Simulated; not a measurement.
**Molecular dynamics of NaF (part 1 of 2)**

The run: molecular dynamics of NaF (Fm-3m, 4 atoms in the cell). Method and program: DFT, r2SCAN, PAW with the program's default frozen-core files, scalar-relativistic, no spin polarisation.

The structure derives from an entry of the Crystallography Open Database. It belongs to a series of runs on one base structure; here: 30 steps of 2.0 fs, thermostat or start set to 1200 K.

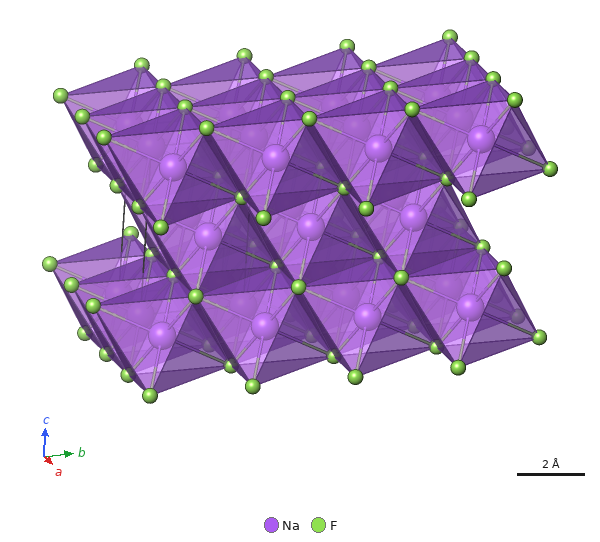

Fig. 1: The input geometry (polyhedral view of the reduced cell, repeated 2 × 3 × 1, seen slightly off an axis; polyhedra are completed across the faces of the cell). An atom can appear more than once, as a periodic image.

### The input
```yaml
crystal:
  lattice:
    - [0.0, 4.64, 4.64]
    - [2.32, 0.0, 2.32]
    - [2.32, 2.32, 0.0]
  atoms:
    - { symbol: Na, position: [0.0, 0.0, 0.0] }
    - { symbol: Na, position: [0.5, 0.0, 0.0] }
    - { symbol: F, position: [0.25, 0.5, 0.5] }
    - { symbol: F, position: [0.75, 0.5, 0.5] }
kpoints:
  mp_grid: { grid: [4, 7, 7] }
scf:
  occupations: { method: fermi_dirac, width: 0.08 }
hamiltonian:
  xc: r2scan
  pseudopotentials: { kind: paw }
output:
  forces: true
  stress: true
md:
  timestep: 2.0
  n_steps: 30
  ensemble: nve
  temperature: 1200
  initial_velocities: maxwell_boltzmann
  seed: 738053
```

Hardware: 2 threads of Arm Neoverse V1, 24 GiB of memory available, shared host.

Run as:
```bash
dft run input.yaml --threads 2 --pin off --max-ram 4096MiB --backend cpu --events-out ev --progress --plain --runs-dir out
```

### What the program printed
```
Warning: md: disabling space-group detection — thermal motion breaks the input geometry's symmetry, so no spatial operation reduces the k-mesh or symmetrises the density; time reversal is kept, so that k and −k are solved as one point where they differ and the mesh holds both, and exact exchange and, on two spinor components, a DFT+U term hold to it where the run has them: on two components no moment then forms, and a state that bears one, which a typed moment (crystal.atoms[].spin; refused beside efield: under a hybrid functional) reaches, can lie lower, under hf by electronvolts; crystal.symmetry.detect: false (a key that needs symmetry detection or time reversal refuses this as the deck is read) with time_reversal: false beside it drops time reversal too
Warning: output.stress: scf.convergence.dr2_threshold = 4e-9 eV (the default of an md: trajectory) is looser than the 4e-10 eV advised for a printed stress (1e-10 eV for each atom of the cell: 4). What an SCF threshold leaves in a stress goes as its square root, and in the free energy as the threshold itself, and one threshold admits the most on a small cell: of the crystals measured, under no hybrid functional and no lock of the moments, on runs that ended without the residual-converged pass, on stresses that held no estimate of that error, the worst erred by over 100 MPa in a component at 1e-7 eV an atom and by under 5 at 1e-10. Set scf.convergence.dr2_threshold to 4e-10 eV or tighter. The threshold is an SCF's pass mark: one that does not reach it within its budget of iterations ends unconverged, or closes short of it on a stop that the run arms, and scf.convergence.dr2_threshold's page says what that costs each kind of run
Engine: dft, aarch64-unknown-linux-gnu
Pseudopotentials: kind: paw
Pseudopotential: Na, paw, valence charge 9, recommended cutoff 500 eV (meta_gga), Na.paw
Pseudopotential: F, paw, valence charge 7, recommended cutoff 500 eV (meta_gga), F.paw
Functional definition: r2SCAN
  parameter k0 = 0.174
  parameter k1 = 0.065
  parameter a1 = 4.9479
  exchange = r2scan_x(k0 = k0, k1 = k1, a1 = a1)
  correlation = r2scan_c
Crystal: 4 atoms, lattice volume = 49.949 Å³
Basis set: ecut = 500 eV, 1237 PW (Γ), exchange–correlation on 192×96×96 points (64 copies of the dense FFT grid, shifted against one another)
Bands: 20, of which v1, the nominal top of the filled ones, is band 16 counted from 1 (15 counted from 0)
Symmetry: 1 space group operations
k-points: 99 of 196 (time reversal used)
Non-local potential: Na, projectors of the file, l = 0: 3, l = 1: 2, l = 2: 1
Non-local potential: F, projectors of the file, l = 0: 2, l = 1: 2, l = 2: 1
PAW form: soft (Blöchl's): semilocal exchange-correlation on the pseudo side does not see the compensation charge
PAW frozen core: Na, regenerated for the run's functional (the file was generated under x = pbe(κ = 0.804, μ = 0.2195149727645171), c = pbe(β = 0.06672455060314922))
PAW frozen core: F, regenerated for the run's functional (the file was generated under x = pbe(κ = 0.804, μ = 0.2195149727645171), c = pbe(β = 0.06672455060314922))
PAW one-centre angular grid: Na, 302 points (default); XC on 339 of its mesh's 2595 points in the sphere
PAW one-centre angular grid: F, 302 points (default); XC on 160 Gauss nodes
Initial density: superposition of atomic densities (neutral atoms: chi_scale 0, normalization atom), corrected by the library's trained network
Initial wavefunctions: pseudopotential atomic-orbital guess
Functional: x = r2scan, c = r2scan; τ floored in thin density (d = 2e-4 eV/Å³)
SCF iter   1: F=—  HF=-4602.676867 eV  |F-HF|=—  |Δ(HF+E_count)|=         —  Δρ=9.58e-3  dr2=2.85e-2  dr2_τ=5.36e-2  ethr=1.77e-3  ⟨swp⟩=5.6  Hψ=8965  notcnv=0
preconditioner: auto → none  [insulator: Δε(μ)=7.333 eV  Ē_g=24.911 eV  σ=0.080 eV  W_gap=1.00  n_scr=16 (ndim 8)  ℏωp=27.8 eV  f_vac=0.108  D(μ)=0.00/eV (n_scr^D=0)  ε∞_Penn≈2.2]
SCF iter   2: F=—  HF=-4602.738324 eV  |F-HF|=—  |Δ(HF+E_count)|=   6.15e-2  Δρ=3.85e-3  dr2=1.95e-3  dr2_τ=9.36e-4  ethr=8.91e-5  ⟨swp⟩=2.1  Hψ=4630  notcnv=0
SCF iter   3: F=—  HF=-4602.738531 eV  |F-HF|=—  |Δ(HF+E_count)|=   2.07e-4  Δρ=1.13e-3  dr2=4.59e-4  dr2_τ=8.24e-5  ethr=6.08e-6  ⟨swp⟩=2.0  Hψ=3365  notcnv=0
SCF iter   4: F=—  HF=-4602.738483 eV  |F-HF|=—  |Δ(HF+E_count)|=   4.79e-5  Δρ=5.14e-4  dr2=3.14e-5  dr2_τ=9.65e-6  ethr=1.43e-6  ⟨swp⟩=2.0  Hψ=2484  notcnv=0
SCF iter   5: F=—  HF=-4602.738486 eV  |F-HF|=—  |Δ(HF+E_count)|=   2.76e-6  Δρ=3.37e-5  dr2=9.02e-8  dr2_τ=7.05e-8  ethr=9.81e-8  ⟨swp⟩=3.0  Hψ=3564  notcnv=0
SCF iter   6: F=—  HF=-4602.738481 eV  |F-HF|=—  |Δ(HF+E_count)|=   4.89e-6  Δρ=4.71e-6  dr2=4.08e-9  dr2_τ=8.42e-10  ethr=1.25e-11  ⟨swp⟩=4.9  Hψ=7392  notcnv=0
SCF iter   7: F=-4602.738481 eV  HF=-4602.738481 eV  |F-HF|=5.00e-11  |Δ(HF+E_count)|=  6.40e-10  Δρ=4.74e-7  dr2=7.47e-11  dr2_τ=5.66e-12  ethr=1.25e-11  ⟨swp⟩=4.0  Hψ=6064  notcnv=0
SCF 1 converged in 7 iterations: F = -4602.738481 eV  dr2 = 7.47e-11
  greatest PAW one-centre occupation: 1.000 electrons in one spin orbital (limit 2), on the Na atom at site 0 (counted from 0), in its partial waves of l = 0
md step     0: t =     0.00 fs  T =  1200.0 K  F+E_penalty+E_count = -4602.73848110 eV  E_kin = 0.465336 eV  conserved = -4602.27314511 eV  P_inst = -0.1755 GPa  (7 SCF iters)
Initial density: handed on by an earlier stage of this run
Initial wavefunctions: those handed on with the density
iter 1 solved again at ethr=2.15e-5 eV; its pass at ethr=3.10e-3 eV (dr2=6.88e-3 eV) is discarded
SCF iter   1: F=—  HF=-4602.718564 eV  |F-HF|=—  |Δ(HF+E_count)|=         —  Δρ=5.39e-3  dr2=6.92e-3  dr2_τ=6.85e-2  ethr=2.15e-5  ⟨swp⟩=1.0  Hψ=10637  notcnv=0
automatic band count: iteration 1 solves 19 bands in place of 20: the levels show a gap, and the empty bands left out lie too high to hold charge; the band table lists the bands solved (type scf.n_extra_bands for more)
preconditioner: auto → none  [insulator: Δε(μ)=7.095 eV  Ē_g=23.871 eV  σ=0.080 eV  W_gap=1.00  n_scr=16 (ndim 8)  ℏωp=27.8 eV  f_vac=0.119  D(μ)=0.00/eV (n_scr^D=0)  ε∞_Penn≈2.4]
SCF iter   2: F=—  HF=-4602.735334 eV  |F-HF|=—  |Δ(HF+E_count)|=   1.68e-2  Δρ=2.42e-3  dr2=1.24e-3  dr2_τ=2.53e-4  ethr=2.15e-5  ⟨swp⟩=2.2  Hψ=3708  notcnv=0
SCF iter   3: F=—  HF=-4602.735157 eV  |F-HF|=—  |Δ(HF+E_count)|=   1.77e-4  Δρ=1.03e-3  dr2=2.99e-4  dr2_τ=3.38e-5  ethr=3.87e-6  ⟨swp⟩=2.2  Hψ=3186  notcnv=0
SCF iter   4: F=—  HF=-4602.735080 eV  |F-HF|=—  |Δ(HF+E_count)|=   7.71e-5  Δρ=1.76e-4  dr2=2.59e-6  dr2_τ=2.01e-6  ethr=9.33e-7  ⟨swp⟩=2.0  Hψ=2952  notcnv=0
SCF iter   5: F=—  HF=-4602.735086 eV  |F-HF|=—  |Δ(HF+E_count)|=   6.26e-6  Δρ=7.13e-5  dr2=4.35e-7  dr2_τ=2.46e-7  ethr=8.08e-9  ⟨swp⟩=2.3  Hψ=3292  notcnv=0
SCF iter   6: F=—  HF=-4602.735087 eV  |F-HF|=—  |Δ(HF+E_count)|=   8.22e-7  Δρ=3.20e-5  dr2=2.92e-7  dr2_τ=2.81e-8  ethr=1.36e-9  ⟨swp⟩=2.0  Hψ=3267  notcnv=0
SCF iter   7: F=-4602.735087 eV  HF=-4602.735087 eV  |F-HF|=5.24e-10  |Δ(HF+E_count)|=   7.52e-8  Δρ=2.88e-6  dr2=1.93e-9  dr2_τ=3.45e-10  ethr=1.25e-11  ⟨swp⟩=3.0  Hψ=8326  notcnv=0
SCF 2 converged in 7 iterations: F = -4602.735087 eV  dr2 = 1.93e-9
md step     1: t =     2.00 fs  T =  1191.2 K  F+E_penalty+E_count = -4602.73508707 eV  E_kin = 0.461929 eV  conserved = -4602.27315760 eV  P_inst = -0.1475 GPa  (7 SCF iters)
[... from here on the SCF iterations and repeated set-up lines of each step are left out, up to the last step ...]
SCF 3 converged in 7 iterations: F = -4602.724849 eV  dr2 = 1.76e-9
md step     2: t =     4.00 fs  T =  1164.8 K  F+E_penalty+E_count = -4602.72484928 eV  E_kin = 0.451691 eV  conserved = -4602.27315829 eV  P_inst = -0.0632 GPa  (7 SCF iters)
SCF 4 converged in 7 iterations: F = -4602.707851 eV  dr2 = 1.59e-9
md step     3: t =     6.00 fs  T =  1121.0 K  F+E_penalty+E_count = -4602.70785100 eV  E_kin = 0.434706 eV  conserved = -4602.27314532 eV  P_inst = 0.0758 GPa  (7 SCF iters)
SCF 5 converged in 7 iterations: F = -4602.684407 eV  dr2 = 1.34e-9
md step     4: t =     8.00 fs  T =  1060.6 K  F+E_penalty+E_count = -4602.68440737 eV  E_kin = 0.411287 eV  conserved = -4602.27312064 eV  P_inst = 0.2649 GPa  (7 SCF iters)
SCF 6 converged in 5 iterations: F = -4602.655071 eV  dr2 = 6.32e-10
md step     5: t =    10.00 fs  T =   985.1 K  F+E_penalty+E_count = -4602.65507139 eV  E_kin = 0.381998 eV  conserved = -4602.27307352 eV  P_inst = 0.4985 GPa  (5 SCF iters)
SCF 7 converged in 4 iterations: F = -4602.620741 eV  dr2 = 2.07e-10
md step     6: t =    12.00 fs  T =   896.7 K  F+E_penalty+E_count = -4602.62074147 eV  E_kin = 0.347741 eV  conserved = -4602.27300031 eV  P_inst = 0.7691 GPa  (4 SCF iters)
SCF 8 converged in 3 iterations: F = -4602.582712 eV  dr2 = 3.75e-9
md step     7: t =    14.00 fs  T =   798.9 K  F+E_penalty+E_count = -4602.58271208 eV  E_kin = 0.309810 eV  conserved = -4602.27290258 eV  P_inst = 1.0668 GPa  (3 SCF iters)
SCF 9 converged in 3 iterations: F = -4602.542660 eV  dr2 = 7.86e-10
md step     8: t =    16.00 fs  T =   696.0 K  F+E_penalty+E_count = -4602.54265968 eV  E_kin = 0.269878 eV  conserved = -4602.27278202 eV  P_inst = 1.3791 GPa  (3 SCF iters)
SCF 10 converged in 3 iterations: F = -4602.502595 eV  dr2 = 2.38e-9
md step     9: t =    18.00 fs  T =   593.0 K  F+E_penalty+E_count = -4602.50259510 eV  E_kin = 0.229950 eV  conserved = -4602.27264546 eV  P_inst = 1.6927 GPa  (3 SCF iters)
SCF 11 converged in 7 iterations: F = -4602.464735 eV  dr2 = 2.39e-9
md step    10: t =    20.00 fs  T =   495.7 K  F+E_penalty+E_count = -4602.46473498 eV  E_kin = 0.192227 eV  conserved = -4602.27250771 eV  P_inst = 1.9938 GPa  (7 SCF iters)
SCF 12 converged in 3 iterations: F = -4602.431276 eV  dr2 = 2.72e-9
md step    11: t =    22.00 fs  T =   409.7 K  F+E_penalty+E_count = -4602.43127579 eV  E_kin = 0.158888 eV  conserved = -4602.27238731 eV  P_inst = 2.2686 GPa  (3 SCF iters)
SCF 13 converged in 3 iterations: F = -4602.404116 eV  dr2 = 3.88e-10
md step    12: t =    24.00 fs  T =   339.9 K  F+E_penalty+E_count = -4602.40411633 eV  E_kin = 0.131814 eV  conserved = -4602.27230197 eV  P_inst = 2.5052 GPa  (3 SCF iters)
SCF 14 converged in 3 iterations: F = -4602.384601 eV  dr2 = 4.66e-10
md step    13: t =    26.00 fs  T =   289.7 K  F+E_penalty+E_count = -4602.38460067 eV  E_kin = 0.112337 eV  conserved = -4602.27226358 eV  P_inst = 2.6945 GPa  (3 SCF iters)
SCF 15 converged in 3 iterations: F = -4602.373335 eV  dr2 = 2.04e-9
md step    14: t =    28.00 fs  T =   260.6 K  F+E_penalty+E_count = -4602.37333519 eV  E_kin = 0.101059 eV  conserved = -4602.27227582 eV  P_inst = 2.8314 GPa  (3 SCF iters)
SCF 16 converged in 3 iterations: F = -4602.370127 eV  dr2 = 1.05e-9
md step    15: t =    30.00 fs  T =   252.2 K  F+E_penalty+E_count = -4602.37012672 eV  E_kin = 0.097793 eV  conserved = -4602.27233330 eV  P_inst = 2.9147 GPa  (3 SCF iters)
SCF 17 converged in 3 iterations: F = -4602.374065 eV  dr2 = 3.83e-10
md step    16: t =    32.00 fs  T =   262.1 K  F+E_penalty+E_count = -4602.37406469 eV  E_kin = 0.101642 eV  conserved = -4602.27242280 eV  P_inst = 2.9469 GPa  (3 SCF iters)
SCF 18 converged in 3 iterations: F = -4602.383721 eV  dr2 = 4.70e-10
md step    17: t =    34.00 fs  T =   286.7 K  F+E_penalty+E_count = -4602.38372110 eV  E_kin = 0.111193 eV  conserved = -4602.27252830 eV  P_inst = 2.9336 GPa  (3 SCF iters)
SCF 19 converged in 3 iterations: F = -4602.397400 eV  dr2 = 2.65e-10
md step    18: t =    36.00 fs  T =   321.7 K  F+E_penalty+E_count = -4602.39739975 eV  E_kin = 0.124765 eV  conserved = -4602.27263452 eV  P_inst = 2.8820 GPa  (3 SCF iters)
SCF 20 converged in 3 iterations: F = -4602.413367 eV  dr2 = 3.48e-10
md step    19: t =    38.00 fs  T =   362.7 K  F+E_penalty+E_count = -4602.41336742 eV  E_kin = 0.140637 eV  conserved = -4602.27273070 eV  P_inst = 2.8005 GPa  (3 SCF iters)
SCF 21 converged in 7 iterations: F = -4602.430025 eV  dr2 = 9.17e-10
md step    20: t =    40.00 fs  T =   405.4 K  F+E_penalty+E_count = -4602.43002496 eV  E_kin = 0.157214 eV  conserved = -4602.27281077 eV  P_inst = 2.6976 GPa  (7 SCF iters)
SCF 22 converged in 3 iterations: F = -4602.446010 eV  dr2 = 2.88e-10
md step    21: t =    42.00 fs  T =   446.5 K  F+E_penalty+E_count = -4602.44600963 eV  E_kin = 0.173137 eV  conserved = -4602.27287235 eV  P_inst = 2.5811 GPa  (3 SCF iters)
SCF 23 converged in 3 iterations: F = -4602.460238 eV  dr2 = 2.39e-10
md step    22: t =    44.00 fs  T =   483.1 K  F+E_penalty+E_count = -4602.46023836 eV  E_kin = 0.187322 eV  conserved = -4602.27291639 eV  P_inst = 2.4592 GPa  (3 SCF iters)
SCF 24 converged in 3 iterations: F = -4602.471911 eV  dr2 = 1.56e-9
md step    23: t =    46.00 fs  T =   513.1 K  F+E_penalty+E_count = -4602.47191147 eV  E_kin = 0.198967 eV  conserved = -4602.27294425 eV  P_inst = 2.3385 GPa  (3 SCF iters)
SCF 25 converged in 3 iterations: F = -4602.480501 eV  dr2 = 2.74e-10
md step    24: t =    48.00 fs  T =   535.2 K  F+E_penalty+E_count = -4602.48050079 eV  E_kin = 0.207544 eV  conserved = -4602.27295648 eV  P_inst = 2.2255 GPa  (3 SCF iters)
SCF 26 converged in 3 iterations: F = -4602.485735 eV  dr2 = 3.52e-10
md step    25: t =    50.00 fs  T =   548.7 K  F+E_penalty+E_count = -4602.48573476 eV  E_kin = 0.212781 eV  conserved = -4602.27295425 eV  P_inst = 2.1249 GPa  (3 SCF iters)
SCF 27 converged in 3 iterations: F = -4602.487584 eV  dr2 = 2.66e-9
md step    26: t =    52.00 fs  T =   553.5 K  F+E_penalty+E_count = -4602.48758416 eV  E_kin = 0.214646 eV  conserved = -4602.27293822 eV  P_inst = 2.0405 GPa  (3 SCF iters)
SCF 28 converged in 3 iterations: F = -4602.486251 eV  dr2 = 7.06e-10
md step    27: t =    54.00 fs  T =   550.2 K  F+E_penalty+E_count = -4602.48625106 eV  E_kin = 0.213342 eV  conserved = -4602.27290883 eV  P_inst = 1.9747 GPa  (3 SCF iters)
SCF 29 converged in 4 iterations: F = -4602.482160 eV  dr2 = 4.85e-11
md step    28: t =    56.00 fs  T =   539.7 K  F+E_penalty+E_count = -4602.48215990 eV  E_kin = 0.209293 eV  conserved = -4602.27286715 eV  P_inst = 1.9280 GPa  (4 SCF iters)
SCF 30 converged in 3 iterations: F = -4602.475943 eV  dr2 = 3.06e-10
md step    29: t =    58.00 fs  T =   523.8 K  F+E_penalty+E_count = -4602.47594299 eV  E_kin = 0.203128 eV  conserved = -4602.27281454 eV  P_inst = 1.8992 GPa  (3 SCF iters)
iter 1 solved again at ethr=8.20e-6 eV; its pass at ethr=3.10e-3 eV (dr2=2.62e-3 eV) is discarded
SCF iter   1: F=—  HF=-4602.461731 eV  |F-HF|=—  |Δ(HF+E_count)|=         —  Δρ=3.43e-3  dr2=2.62e-3  dr2_τ=3.44e-2  ethr=8.20e-6  ⟨swp⟩=2.0  Hψ=9691  notcnv=0
automatic band count: iteration 1 solves 19 bands in place of 20: the levels show a gap, and the empty bands left out lie too high to hold charge; the band table lists the bands solved (type scf.n_extra_bands for more)
preconditioner: auto → none  [insulator: Δε(μ)=6.791 eV  Ē_g=23.746 eV  σ=0.080 eV  W_gap=1.00  n_scr=16 (ndim 8)  ℏωp=27.8 eV  f_vac=0.150  D(μ)=0.00/eV (n_scr^D=0)  ε∞_Penn≈2.4]
SCF iter   2: F=—  HF=-4602.468472 eV  |F-HF|=—  |Δ(HF+E_count)|=   6.74e-3  Δρ=1.49e-3  dr2=4.19e-4  dr2_τ=9.94e-5  ethr=8.19e-6  ⟨swp⟩=2.0  Hψ=3763  notcnv=0
SCF iter   3: F=—  HF=-4602.468421 eV  |F-HF|=—  |Δ(HF+E_count)|=   5.13e-5  Δρ=4.66e-4  dr2=5.55e-5  dr2_τ=8.22e-6  ethr=1.31e-6  ⟨swp⟩=2.1  Hψ=3155  notcnv=0
SCF iter   4: F=—  HF=-4602.468412 eV  |F-HF|=—  |Δ(HF+E_count)|=   8.87e-6  Δρ=1.41e-4  dr2=3.41e-6  dr2_τ=9.64e-7  ethr=1.73e-7  ⟨swp⟩=2.0  Hψ=3168  notcnv=0
SCF iter   5: F=—  HF=-4602.468415 eV  |F-HF|=—  |Δ(HF+E_count)|=   2.97e-6  Δρ=4.87e-5  dr2=1.98e-7  dr2_τ=1.09e-7  ethr=1.07e-8  ⟨swp⟩=2.0  Hψ=3168  notcnv=0
SCF iter   6: F=—  HF=-4602.468415 eV  |F-HF|=—  |Δ(HF+E_count)|=   3.16e-7  Δρ=1.63e-5  dr2=7.02e-8  dr2_τ=7.52e-9  ethr=6.18e-10  ⟨swp⟩=2.0  Hψ=3267  notcnv=0
SCF iter   7: F=-4602.468415 eV  HF=-4602.468415 eV  |F-HF|=1.20e-9  |Δ(HF+E_count)|=   1.53e-8  Δρ=2.96e-6  dr2=2.36e-9  dr2_τ=3.00e-10  ethr=1.25e-11  ⟨swp⟩=3.0  Hψ=8572  notcnv=0
SCF 31 converged in 7 iterations: F = -4602.468415 eV  dr2 = 2.36e-9
md step    30: t =    60.00 fs  T =   504.6 K  F+E_penalty+E_count = -4602.46841502 eV  E_kin = 0.195661 eV  conserved = -4602.27275396 eV  P_inst = 1.8856 GPa  (7 SCF iters)
iter 1 solved again at ethr=7.38e-12 eV; its pass at ethr=3.10e-3 eV (dr2=2.36e-9 eV) is discarded
SCF iter   1: F=—  HF=-4602.468415 eV  |F-HF|=—  |Δ(HF+E_count)|=         —  Δρ=2.96e-6  dr2=2.36e-9  dr2_τ=3.00e-10  ethr=7.38e-12  ⟨swp⟩=1.3  Hψ=8847  notcnv=0
preconditioner: auto → none  [insulator: Δε(μ)=6.802 eV  Ē_g=24.514 eV  σ=0.080 eV  W_gap=1.00  n_scr=16 (ndim 8)  ℏωp=27.8 eV  f_vac=0.150  D(μ)=0.00/eV (n_scr^D=0)  ε∞_Penn≈2.3]
SCF iter   2: F=-4602.468415 eV  HF=-4602.468415 eV  |F-HF|=2.03e-10  |Δ(HF+E_count)|=  2.43e-10  Δρ=1.11e-6  dr2=2.97e-10  dr2_τ=4.66e-11  ethr=7.38e-12  ⟨swp⟩=4.0  Hψ=5776  notcnv=0
SCF 32 converged in 2 iterations: F = -4602.468415 eV  dr2 = 2.97e-10
```

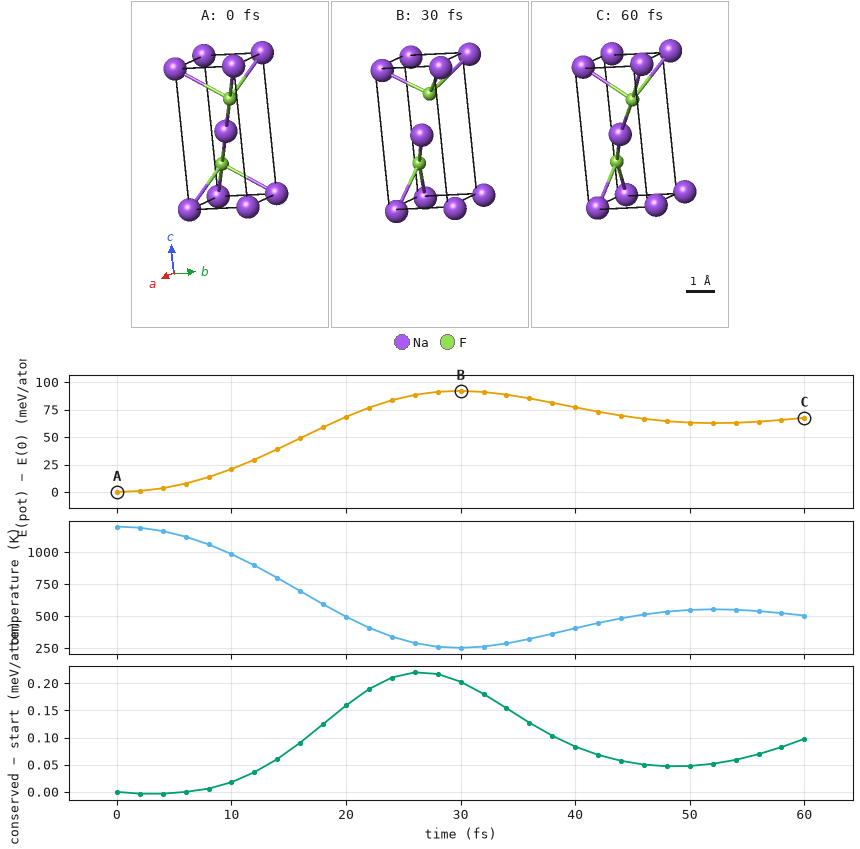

Fig. 2: Frames of the molecular dynamics (ball-and-stick, reduced simulation cell, seen slightly off an axis) above the curves, on which the letters mark them. The trajectory kept here has 31 frames over 60 fs. The temperature starts at 1200 K, ranges from 252 to 1200 K and averages 443 K over the second half. The potential energy ends 67.5 meV/atom above its first value. The conserved quantity stays within 0.22 meV/atom. With the common drift removed, the root-mean-square displacement is 0.23 Å.

The run behind this (4 atoms in its input) needed 4.8 min of wall time on 2 threads of Arm Neoverse V1. The machine was shared with other jobs. The program was a development build.
